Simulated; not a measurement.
Consider Ni8H (slab).

```yaml
crystal:
  lattice:
    - [4.97588, 0.00000, 0.00000]
    - [-1.24397, 2.15462, 0.00000]
    - [0.00000, 0.00000, 25.09418]
  atoms:
    - { symbol: Ni, position: [0.33333, 0.33333, 0.33872] }
    - { symbol: Ni, position: [0.83333, 0.33333, 0.33872] }
    - { symbol: Ni, position: [0.66667, 0.66667, 0.41967] }
    - { symbol: Ni, position: [0.16667, 0.66667, 0.41967] }
    - { symbol: Ni, position: [0.99944, 0.99721, 0.50063] }
    - { symbol: Ni, position: [0.49945, 0.99753, 0.49985] }
    - { symbol: Ni, position: [0.33122, 0.32790, 0.58071] }
    - { symbol: Ni, position: [0.83596, 0.33181, 0.58216] }
    - { symbol: H, position: [0.67098, 0.66627, 0.61687] }
```

Spin-polarised.

Level of theory: DFT PBE, scalar-relativistic, plane waves, PAW.

Predict the valence pseudo-density, electron localisation function and spin density between the atoms.

Answer. Ni–Ni (2.49 Å): ρ is about 0.32 e/Å³ halfway; the ELF is about 0.25 at the midpoint; no shared electron pair shows on this line.
Ni–Ni (2.49 Å): ρ at the midpoint is about 0.32 e/Å³; the ELF is about 0.25 at the midpoint: no localised pair shows between them.
The spin density sits on Ni: +0.7 μB (×6), +0.5 μB and +0.3 μB in one cell of 9 atoms: parallel moments (a ferromagnetic arrangement) in this solution. The cell of the calculation (9 atoms) carries 4.8 μB of net spin moment.

Metal or insulator at this level of theory?

Answer. It is metallic or semimetallic at this level of theory: no gap opens.

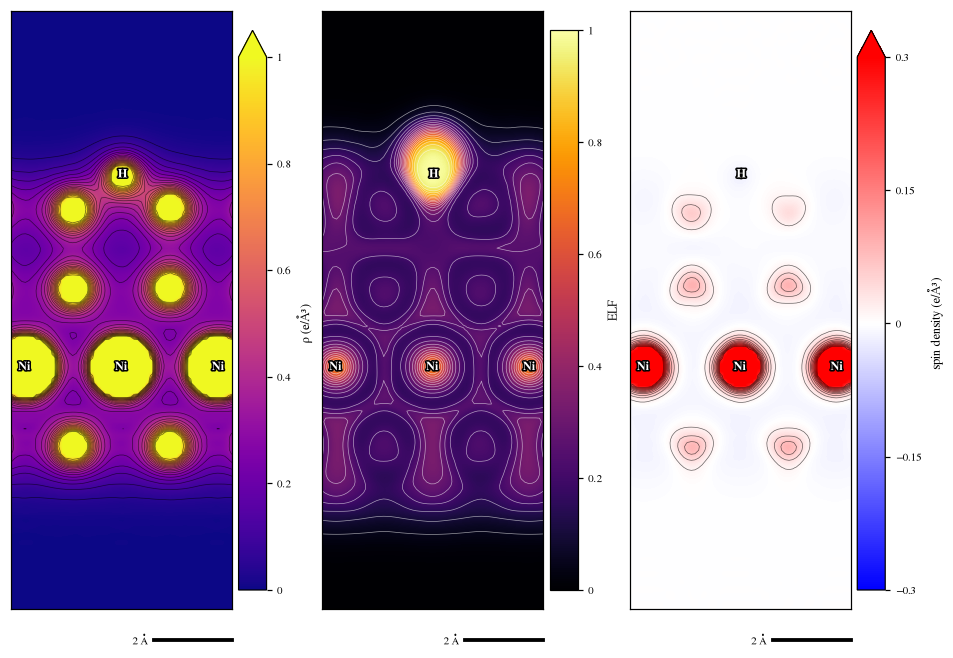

Computed valence pseudo-density, electron localisation function and spin density on the (010) plane of the calculation cell, a cut from vacuum to vacuum, in this order. Atoms just off the plane (Ni, 0.7 Å away) can leave unmarked features too.

Core electrons are frozen (PAW), and the valence fields are smoothed inside the atomic spheres.

The PBE relaxation behind this (9 atoms in its input) took 9.3 min of wall time on 4 threads of Intel Xeon Platinum 8488C (Sapphire Rapids), with a peak memory of 1.9 GiB. Launch command: `dft run input.yaml --threads 4 --pin off --max-ram 10240MiB --backend cpu --events-out ev --progress --plain --runs-dir out`. The host was shared, and the program was a development build.
